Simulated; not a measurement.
# Bands of CdH₂O₂ along high-symmetry lines

A single layer of CdH₂O₂ with a hexagonal cell, 4.1 Å from its lowest to its highest nuclei; a = 3.577 Å in the plane. These bands were taken from a PBE calculation by the program (a plane-wave cutoff of 420 eV and 9 × 9 × 1 k-points). Zero is the top of the valence band.

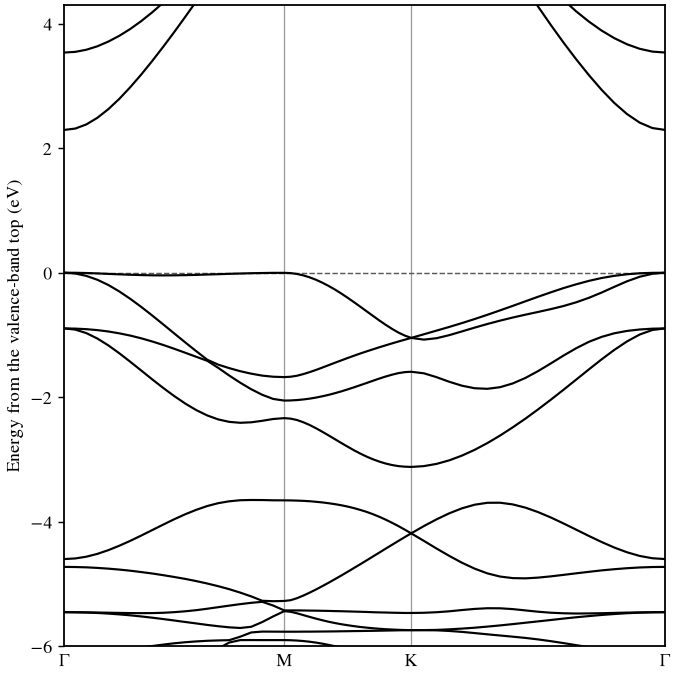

Both band edges lie at Γ on this path. The smallest gap on the path, 2.29 eV, is a vertical one to within 0.01 eV. Another maximum, at M, lies only 2 meV lower. The uppermost set of filled bands, four in number, spans 3.1 eV on these lines. Gaps from PBE tend to fall short of measured ones, often by a third or more. The run leaves out spin–orbit coupling, which splits some of these bands by up to a few tenths of an eV.

| point | highest filled (eV) | lowest empty (eV) | difference (eV) |
| --- | --- | --- | --- |
| Γ | 0.00 | 2.29 | 2.29 |
| M | 0.00 | 6.17 | 6.17 |
| K | −1.05 | 7.03 | 8.07 |

Some of these levels lie outside the frame of the plot.

Cost of the run (SCF and bands, PBE, CdH2O2, 5 atoms, k-mesh 9×9×1, cutoff 420 eV): 2 s of wall time on 4 threads of Intel Xeon Platinum 8488C (Sapphire Rapids), shared host.
